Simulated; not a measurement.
# ScGeSe: one candidate of a structure search

The task: take a trial cell of ScGeSe to zero force and stress.

Computed with an electronic-structure code (DFT PBE, scalar-relativistic, plane waves, PAW, unless a step's input says otherwise).

### 1 The starting structure

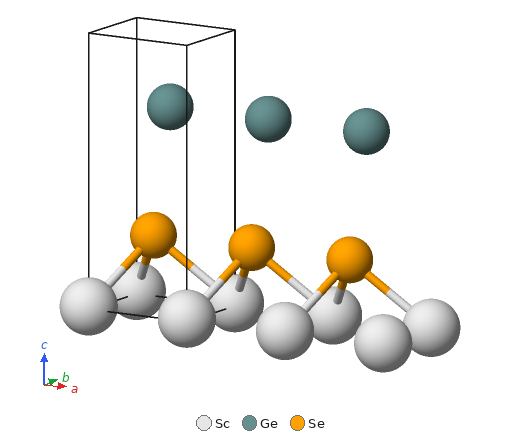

The starting structure, seen slightly off an axis (scandium white, germanium teal, selenium orange). 3×1×1 cells are drawn. Atoms on the faces are drawn again on the opposite ones.

As a file:

```xyz
3
Lattice="3.3889 0.0000 0.0000 -1.6945 2.9349 0.0000 0.0000 0.0000 6.3172" Properties=species:S:1:pos:R:3 pbc="T T T"
Sc    0.0000    0.0000    0.0669
Ge    1.6945    0.9783    4.6994
Se    0.0000    1.9566    1.5508
```

Recipe of the guess: species swapped into a database cell of TaSeS (P3m1, No. 156), with Sc on the Ta sites, Ge on the Se sites and Se on the S sites. Lengths come from tabulated atomic sizes and are only a guess.

### 2 The guess as it stands, on a coarse mesh

input.yaml

```yaml
crystal:
  lattice:
    - [3.38891471, 0.0, 0.0]
    - [-1.69445735, 2.93488623, 0.0]
    - [0.0, 0.0, 6.31716123]
  atoms:
    - { symbol: Sc, position: [0.0, 0.0, 0.010597] }
    - { symbol: Ge, position: [0.66666667, 0.33333333, 0.74390799] }
    - { symbol: Se, position: [0.33333333, 0.66666667, 0.24549501] }
basis:
  ecutwfc: 420
kpoints:
  mp_grid: { grid: [6, 6, 4] }
hamiltonian:
  xc: pbe
scf:
  occupations: { method: gaussian, width: 0.1 }
  lower_state_search: "off"
output:
  forces: true
  stress: true
  eigenvalues: true
```

Command:

```sh
$ dft run input.yaml --threads 1 --pin off --max-ram 2560MiB --backend cpu --events-out ev --progress --plain --runs-dir out
```

The log of the run, shortened:

```text
Warning: RAYON_NUM_THREADS=1 ignored (pool sized by the plan → 1); use --threads N
[...]
Pseudopotentials: kind: paw
Pseudopotential: Sc, paw, valence charge 11, recommended cutoff 420 eV (normal), Sc.paw
Pseudopotential: Ge, paw, valence charge 14, recommended cutoff 420 eV (normal), Ge.paw
Pseudopotential: Se, paw, valence charge 16, recommended cutoff 420 eV (normal), Se.paw
Functional definition: PBE
[...]
Crystal: 3 atoms, lattice volume = 62.831 Å³
Basis set: ecut = 420 eV, 1221 PW (Γ), exchange–correlation on 48×48×90 points (8 copies of the dense FFT grid, shifted against one another)
Bands: 25, of which v1, the nominal top of the filled ones, is band 21 counted from 1 (20 counted from 0)
Symmetry: 6 space group operations
[...]
SCF iter   7: F=-11900.475432 eV  HF=-11900.475432 eV  |F-HF|=4.50e-8  |Δ(HF+E_count)|=   4.60e-8  Δρ=1.07e-5  dr2=9.21e-8  ethr=2.44e-10  ⟨swp⟩=6.3  Hψ=2524  notcnv=0
[...]
SCF converged after 7 iterations
Free energy (F): -11900.475432 eV
[...]
E sigma→0 (E₀):  -11900.470136 eV
Entropy (-TS):   -0.010591 eV (-3.530 meV/atom)
Fermi energy:    9.738366 eV
[...]
--- Forces (eV/Å), atoms counted from 1 ---
  atom   1  Sc    -0.00000000     0.00000000     0.45501693
  atom   2  Ge     0.00000000     0.00000000    -2.51713529
  atom   3  Se    -0.00000000     0.00000000     2.06214064
[...]
--- Stress (GPa, compression-positive) ---
       16.630587      -0.000000      -0.000000
       -0.000000      16.630587       0.000000
       -0.000000       0.000000      15.731242
  P = ⅓ Tr σ = 16.3308 GPa (163.308 kbar)
--- Band table (eV; the first three rows and the last of 24) ---
[... band rows left out ...]
[...]
```

Wall time 3.5 s (1 thread of Intel Xeon Platinum 8259CL at 2.50GHz (Skylake/Cascade Lake), shared host); peak memory 0.4 GiB.

From the probe: pressure 16.3 GPa, largest force 2.52 eV/Å, gap on this mesh none (metal). A cheap, loose relaxation comes first.

(Continued in part 2 of 3.)
